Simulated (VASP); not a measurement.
# Al2Pt: formation energy of a vacancy on the Al site, part 4 of 4

Aim: the formation energy and local structure of a vacancy on the Al site in Al2Pt. The start is a cell from a database of measured crystal structures.

VASP 6.6.1, plane waves and PAW; the level of theory is named at each step.

So far. Step 5 (Reference Pt): The run ended after 3 ionic steps, 0.000 eV below its first step, once forces and stress met EDIFFG = -0.02. Step 5 (Reference Pt): Energy at zero smearing: -6.97150 eV.

The database entry behind the starting cell differs from later determinations by our own check (0.1 to 0.3 % short, probably kX units), so it need not match the best structure at ambient conditions.

## (6) Relaxing the defect

This step: PBEsol; plane waves and PAW (Pt, Al) (VASP 6.6.1).

System of this step: Al15Pt8. The cell holds 23 atoms: 8 Pt and 15 Al. Its edges and angles: a = 8.334 Å, b = 8.334 Å, c = 8.334 Å, α = 60.0°, β = 60.0°, γ = 60.0°. It derives from Al2Pt. Nearest the centre at fractional (0.375, 0.375, 0.375): Pt4 at 2.55 Å, Pt6 at 2.55 Å, Pt7 at 2.55 Å, Pt8 at 2.55 Å, Al18 at 2.95 Å, Al20 at 2.95 Å, Al17 at 2.95 Å, Al19 at 2.95 Å.

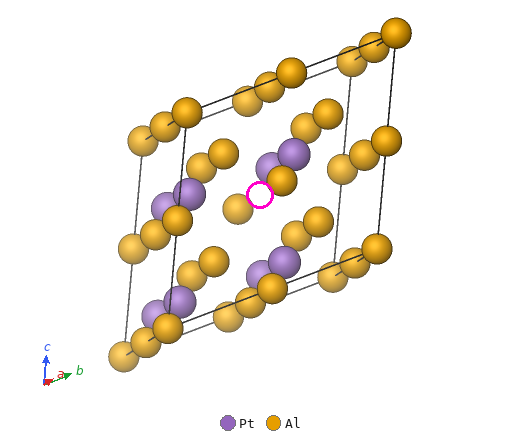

The cell of this step (platinum purple, aluminium orange). A ring marks the centre wherever it is empty. Some periodic images of atoms are drawn too.

The host is treated as a metal, since its gap is under 0.3 eV or closed. The run keeps 24 symmetry operations, which cuts the number of k-points but bars distortions that break them. The atoms relax at the host's fixed cell.

INCAR reads:

```
SYSTEM = Al15Pt8
PREC = Normal
ENCUT = 300
EDIFF = 1E-05
NELM = 120
ISMEAR = 1
SIGMA = 0.2
LREAL = Auto
ALGO = Fast
GGA = PS
NBANDS = 85
LASPH = .TRUE.
LORBIT = 11
LWAVE = .FALSE.
LCHARG = .TRUE.
KPAR = 4
IBRION = 2
NSW = 50
ISIF = 2
EDIFFG = -0.03
POTIM = 0.4
MAXMIX = 40
ISYM = 2
```

POSCAR reads:

```
Al15Pt8
1.0
    0.0000000000      5.8933561788      5.8933561788
    5.8933561788      0.0000000000      5.8933561788
    5.8933561788      5.8933561788      0.0000000000
Pt Al
8 15
Direct
    0.0000000000      0.0000000000      0.0000000000
    0.0000000000      0.0000000000      0.5000000000
    0.0000000000      0.5000000000      0.0000000000
    0.0000000000      0.5000000000      0.5000000000
    0.5000000000      0.0000000000      0.0000000000
    0.5000000000      0.0000000000      0.5000000000
    0.5000000000      0.5000000000      0.0000000000
    0.5000000000      0.5000000000      0.5000000000
    0.3750000000      0.3750000000      0.8750000000
    0.3750000000      0.8750000000      0.3750000000
    0.3750000000      0.8750000000      0.8750000000
    0.8750000000      0.3750000000      0.3750000000
    0.8750000000      0.3750000000      0.8750000000
    0.8750000000      0.8750000000      0.3750000000
    0.8750000000      0.8750000000      0.8750000000
    0.1250000000      0.1250000000      0.1250000000
    0.1250000000      0.1250000000      0.6250000000
    0.1250000000      0.6250000000      0.1250000000
    0.1250000000      0.6250000000      0.6250000000
    0.6250000000      0.1250000000      0.1250000000
    0.6250000000      0.1250000000      0.6250000000
    0.6250000000      0.6250000000      0.1250000000
    0.6250000000      0.6250000000      0.6250000000
```

KPOINTS reads:

```
Automatic mesh
0
Gamma
4 4 4
0 0 0
```

PAW data sets: Pt and Al (PBE family, release 64).

The run is started by

```bash
$ mpirun -np 4 vasp_std
```

Log:

```text
[banner, memory and clock lines left out]
running    4 mpi-ranks, on    1 nodes
 distrk:  each k-point on    1 cores,    4 groups
 distr:  one band on    1 cores,    1 groups

 POSCAR found type information on POSCAR PtAl
 POSCAR found :  2 types and      23 ions
 [... a notice as in an earlier step ...]

 LDA part: xc-table for (Slater+PW92), standard interpolation
 POSCAR, INCAR and KPOINTS ok, starting setup
 FFT: planning ... GRIDC
 FFT: planning ... GRID_SOFT
 FFT: planning ... GRID
 WAVECAR not read
 entering main loop
       N       E                     dE             d eps       ncg     rms          rms(c)
DAV:   1     0.329650503009E+03    0.32965E+03   -0.37445E+04  1360   0.809E+02
DAV:   2    -0.119141747771E+03   -0.44879E+03   -0.41640E+03  1600   0.181E+02
DAV:   3    -0.140368376756E+03   -0.21227E+02   -0.20751E+02  1632   0.365E+01
DAV:   4    -0.140686723110E+03   -0.31835E+00   -0.31729E+00  1576   0.502E+00
DAV:   5    -0.140693143614E+03   -0.64205E-02   -0.64171E-02  1579   0.728E-01    0.241E+01
RMM:   6    -0.136384590983E+03    0.43086E+01   -0.23610E+01  1360   0.136E+01    0.616E+00
RMM:   7    -0.135749149084E+03    0.63544E+00   -0.17267E+00  1360   0.367E+00    0.407E+00
RMM:   8    -0.135532408083E+03    0.21674E+00   -0.35508E-01  1360   0.155E+00    0.113E+00
RMM:   9    -0.135519545714E+03    0.12862E-01   -0.76095E-02  1378   0.800E-01    0.586E-01
RMM:  10    -0.135519695650E+03   -0.14994E-03   -0.17876E-02  1378   0.349E-01    0.377E-01
RMM:  11    -0.135519816777E+03   -0.12113E-03   -0.40058E-03  1360   0.179E-01    0.115E-01
RMM:  12    -0.135519801039E+03    0.15738E-04   -0.12859E-03  1381   0.991E-02    0.377E-02
RMM:  13    -0.135519812138E+03   -0.11099E-04   -0.25487E-04  1386   0.418E-02    0.257E-02
RMM:  14    -0.135519816579E+03   -0.44415E-05   -0.81352E-05  1240   0.230E-02
   1 F= -.13551982E+03 E0= -.13552099E+03  d E =-.135520E+03
 curvature:   0.00 expect dE= 0.000E+00 dE for cont linesearch  0.000E+00
 trial: gam= 0.00000 g(F)=  0.261E-01 g(S)=  0.000E+00 ort = 0.000E+00 (trialstep = 0.100E+01)
 search vector abs. value=  0.261E-01
 bond charge predicted
       N       E                     dE             d eps       ncg     rms          rms(c)
DAV:   1    -0.135540124938E+03   -0.20313E-01   -0.36532E+00  1440   0.468E+00    0.167E-01
RMM:   2    -0.135542864354E+03   -0.27394E-02   -0.35613E-02  1360   0.686E-01    0.106E-01
RMM:   3    -0.135543132528E+03   -0.26817E-03   -0.54339E-03  1367   0.263E-01    0.927E-02
RMM:   4    -0.135543041309E+03    0.91219E-04   -0.10463E-03  1381   0.107E-01    0.578E-02
RMM:   5    -0.135543040647E+03    0.66242E-06   -0.24263E-04  1389   0.526E-02    0.260E-02
RMM:   6    -0.135543044163E+03   -0.35158E-05   -0.95448E-05  1305   0.264E-02
   2 F= -.13554304E+03 E0= -.13554464E+03  d E =-.232276E-01
[... from here on, the cycles between the ionic steps are left out ...]
   3 F= -.13556711E+03 E0= -.13556937E+03  d E =-.472907E-01
   4 F= -.13556901E+03 E0= -.13557142E+03  d E =-.491940E-01
   5 F= -.13556919E+03 E0= -.13557163E+03  d E =-.493739E-01
   6 F= -.13557226E+03 E0= -.13557460E+03  d E =-.307436E-02
   7 F= -.13557439E+03 E0= -.13557664E+03  d E =-.520330E-02
   8 F= -.13557387E+03 E0= -.13557594E+03  d E =-.468201E-02
   9 F= -.13557420E+03 E0= -.13557635E+03  d E =-.500730E-02
  10 F= -.13557422E+03 E0= -.13557634E+03  d E =-.502807E-02
  11 F= -.13557422E+03 E0= -.13557636E+03  d E =-.503274E-02
 curvature:  -1.09 expect dE=-0.693E-03 dE for cont linesearch -0.651E-06
 trial: gam= 0.25953 g(F)=  0.635E-03 g(S)=  0.000E+00 ort = 0.410E-04 (trialstep = 0.209E+01)
 search vector abs. value=  0.846E-03
 bond charge predicted
       N       E                     dE             d eps       ncg     rms          rms(c)
DAV:   1    -0.135575109317E+03   -0.88660E-03   -0.89626E-02  1370   0.804E-01    0.762E-02
RMM:   2    -0.135575671140E+03   -0.56182E-03   -0.34540E-03  1360   0.173E-01    0.130E-01
RMM:   3    -0.135575473602E+03    0.19754E-03   -0.49430E-04  1361   0.753E-02    0.121E-01
RMM:   4    -0.135575198325E+03    0.27528E-03   -0.30040E-04  1360   0.488E-02    0.663E-02
RMM:   5    -0.135575135371E+03    0.62954E-04   -0.20476E-04  1348   0.403E-02    0.343E-02
RMM:   6    -0.135575127091E+03    0.82799E-05   -0.57695E-05  1164   0.232E-02
  12 F= -.13557513E+03 E0= -.13557689E+03  d E =-.903861E-03
 trial-energy change:   -0.000904  1 .order   -0.000934   -0.001350   -0.000519
 step:   3.3959(harm=  3.3959)  dis= 0.00746  next Energy=  -135.575319 (dE=-0.110E-02)
 reached required accuracy - stopping structural energy minimisation
```

Elapsed: 1.7 min, on 4 MPI ranks of Intel Xeon Platinum 8488C (Sapphire Rapids), shared host; peak memory 1.1 GiB; 6.7 min of CPU time.

OUTCAR, selected parts (step 6):

```text
   k-points           NKPTS =      8   k-points in BZ     NKDIM =      8   number of bands    NBANDS=     85

   NELECT =     125.0000    total number of electrons

 E-fermi :   7.4361

 k-point     1 :       0.0000    0.0000    0.0000
  band No.  band energies     occupation
    ...
     57       5.8063      2.00000
     58       5.8063      2.00000
     59       6.3675      2.00000
     60       6.3675      2.00000
     61       6.3675      2.00000
     62       8.4395     -0.00000
     63       8.4395     -0.00000
     64       8.4395     -0.00000
     65       8.6880     -0.00000
     66       8.6880     -0.00000
    ...

  Total       -3.6153731     -3.6153731     -3.6153731      0.0000000      0.0000000      0.0000000
  in kB      -14.1496483    -14.1496483    -14.1496483      0.0000000      0.0000000      0.0000000
  external PRESSURE =     -14.1496483 kB  Pullay stress =       0.0000000 kB

 POSITION                                       TOTAL-FORCE (eV/Angst)
 -----------------------------------------------------------------------------------
     11.78376     11.78376     11.78376         0.010432      0.010432      0.010432
      8.84299      8.84299     11.78376        -0.010432     -0.010432      0.010432
      8.84299     11.78376      8.84299        -0.010432      0.010432     -0.010432
      5.91968      8.81371      8.81371         0.015761     -0.015761     -0.015761
     11.78376      8.84299      8.84299         0.010432     -0.010432     -0.010432
      8.81371      5.91968      8.81371        -0.015761      0.015761     -0.015761
      8.81371      8.81371      5.91968        -0.015761     -0.015761      0.015761
      5.91968      5.91968      5.91968         0.015761      0.015761      0.015761
      7.36670      7.36670      4.38453         0.000000      0.000000      0.018259
      7.36670      4.38453      7.36670         0.000000      0.018259      0.000000
     10.34886      7.36670      7.36670        -0.018259      0.000000      0.000000
      4.38453      7.36670      7.36670         0.018259      0.000000      0.000000
      7.36670     10.34886      7.36670         0.000000     -0.018259      0.000000
      7.36670      7.36670     10.34886         0.000000      0.000000     -0.018259
     10.31337     10.31337     10.31337         0.000000      0.000000      0.000000
      1.47334      1.47334      1.47334         0.000000      0.000000      0.000000
      4.42002      4.42002      1.49823         0.000000      0.000000      0.007608
      4.42002      1.49823      4.42002         0.000000      0.007608      0.000000
      7.34181      4.42002      4.42002        -0.007608      0.000000      0.000000
      1.49823      4.42002      4.42002         0.007608      0.000000      0.000000
      4.42002      7.34181      4.42002         0.000000     -0.007608      0.000000
      4.42002      4.42002      7.34181         0.000000      0.000000     -0.007608
      7.36670      7.36670      7.36670         0.000000      0.000000      0.000000
 -----------------------------------------------------------------------------------
    total drift:                               -0.000009     -0.000009     -0.000009

  FREE ENERGIE OF THE ION-ELECTRON SYSTEM (eV)
  ---------------------------------------------------
  free  energy   TOTEN  =      -135.5751270911 eV

  energy  without entropy=     -135.5804095850  energy(sigma->0) =     -135.57688792

[... 6 parts as in an earlier step ...]

[... 11 further parts left out ...]
```

The run keeps the 24 symmetry operations of its start, so it cannot find a distortion of lower symmetry.

Step by step:

```
step  energy less that of the first step (eV)  largest force (eV/Å)
   1                                   0.0000                0.3342
   2                                  -0.0232                0.2573
   3                                  -0.0473                0.0767
   4                                  -0.0492                0.0726
   5                                  -0.0494                0.0734
   6                                  -0.0524                0.0511
   7                                  -0.0546                0.0422
   8                                  -0.0541                0.0499
   9                                  -0.0544                0.0407
  10                                  -0.0544                0.0428
  11                                  -0.0544                0.0366
  12                                  -0.0553                0.0273
```

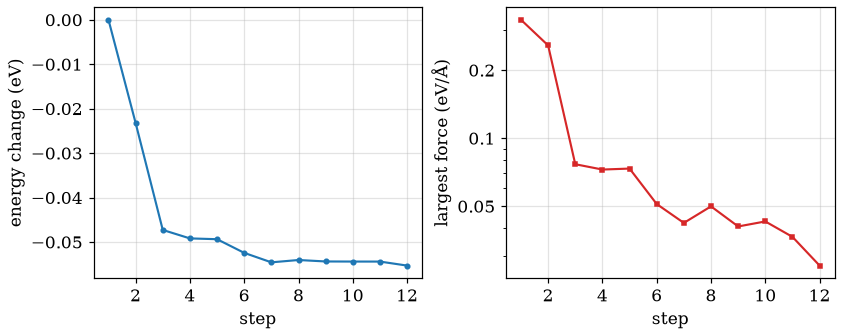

Energy and largest force along the relaxation.

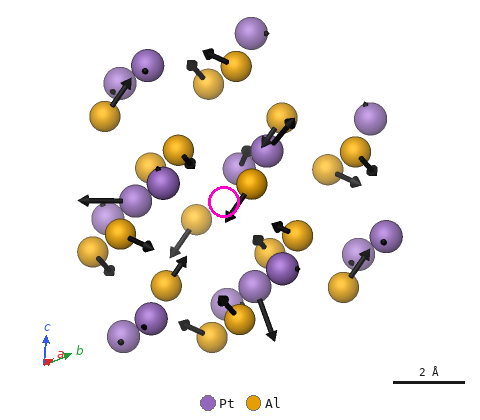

Displacements in the relaxation near the centre, exaggerated; the longest in the cell stands for 0.05 Å. A ring marks the centre wherever it is empty.

The atoms that moved most (Å):

```
atom      dx      dy      dz  length
 Pt7  -0.026  -0.026   0.026   0.046
 Pt6  -0.026   0.026  -0.026   0.046
 Pt4   0.026  -0.026  -0.026   0.046
 Pt8   0.026   0.026   0.026   0.046
Al10   0.000  -0.035   0.000   0.035
Al12  -0.035   0.000   0.000   0.035
 Al9   0.000   0.000  -0.035   0.035
Al11   0.035   0.000   0.000   0.035
```

The relaxed structure:

```xyz
23
Lattice="0.0000 5.8934 5.8934 5.8934 0.0000 5.8934 5.8934 5.8934 0.0000" Properties=species:S:1:pos:R:3 pbc="T T T"
Pt   -0.0030   -0.0030   -0.0030
Pt    2.9496    2.9496   -0.0030
Pt    2.9496   -0.0030    2.9496
Pt    5.9197    2.9204    2.9204
Pt   -0.0030    2.9496    2.9496
Pt    2.9204    5.9197    2.9204
Pt    2.9204    2.9204    5.9197
Pt    5.9197    5.9197    5.9197
Al    7.3667    7.3667    4.3845
Al    7.3667    4.3845    7.3667
Al   10.3489    7.3667    7.3667
Al    4.3845    7.3667    7.3667
Al    7.3667   10.3489    7.3667
Al    7.3667    7.3667   10.3489
Al   10.3134   10.3134   10.3134
Al    1.4733    1.4733    1.4733
Al    4.4200    4.4200    1.4982
Al    4.4200    1.4982    4.4200
Al    7.3418    4.4200    4.4200
Al    1.4982    4.4200    4.4200
Al    4.4200    7.3418    4.4200
Al    4.4200    4.4200    7.3418
Al    7.3667    7.3667    7.3667
```

Numbers from this step:

```yaml
electronic_cycles: 88
electrons: 125
free_energy_toten: -135.5751 eV
energy_at_zero_smearing: -135.5769 eV
fermi_energy: 7.436 eV
```

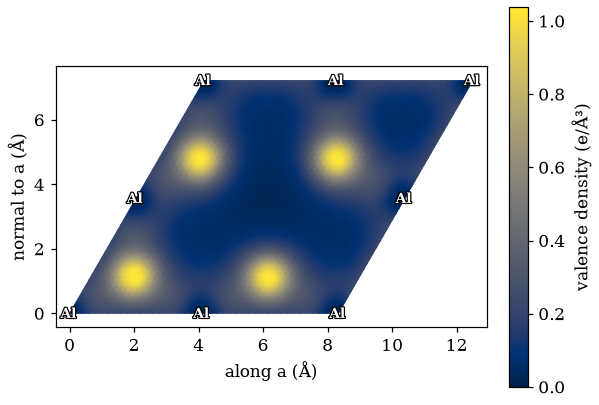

Valence density in the ac plane at fractional y = 0.375, through the centre, with atoms of Al within 0.45 Å of it. It is the smooth field of the valence electrons, not physical close to the nuclei.

The run ended after 12 ionic steps, 0.055 eV below its first step, once the forces on the free atoms met EDIFFG = -0.03.

The 4 first neighbours (Pt) lie 2.55 Å from the site in the perfect crystal and 2.60 Å on average after the relaxation (+1.8 %).

## (7) Putting the energies together

This step: point defect, PBEsol; plane waves and PAW (VASP 6.6.1).

This step runs nothing: it gathers the runs above.

Numbers from this step:

| Item | Value |
| --- | --- |
| formation energy of the neutral defect | 2.353 eV |
| host formation enthalpy | -0.8631 eV/atom |

Formation energy:

```
formation energy (eV)  largest move (Å)
                2.353           0.04559
```

E_f is E(defect cell) less E(perfect cell), corrected for the atoms exchanged with their references.

References, in eV an atom: Al -4.096 (crystal Fm-3m) and Pt -6.972 (crystal Fm-3m). They were run at the supercell's cutoff and functional, without U, and count both elements from their own phases.

## (8) Summary of results

```
formation energy at charge 0 : 2.353 eV
host formation enthalpy      : -0.863 eV/atom
```

In words: A vacancy on the Al site costs 2.35 eV, with every exchanged atom at the energy of its element. The 4 first neighbours (Pt) lie 2.55 Å from the site in the perfect crystal and 2.60 Å on average after the relaxation (+1.8 %). With metallic smearing the value can move by tenths of an eV with the k mesh. The supercell of 24 atoms is small, so interactions between images remain.

[Lines on the potential files, build, host, timing and source positions are cut from VASP's logs without a mark.]

[Logs are printed without paths, hosts, clocks, repeated set-up lines and the standing remarks that a program may print on its own settings, such as how far it seeks lower states.]

[Hosts, paths, dates, database ids (printed as entryN), source tags and the programs' standing remarks are cut or masked in the printed files.]

[Runs that stopped without an error message from VASP are left out.]

[In band tables of VASP the shares of atoms and orbitals are scaled to a sum of 1 inside the atoms' spheres.]
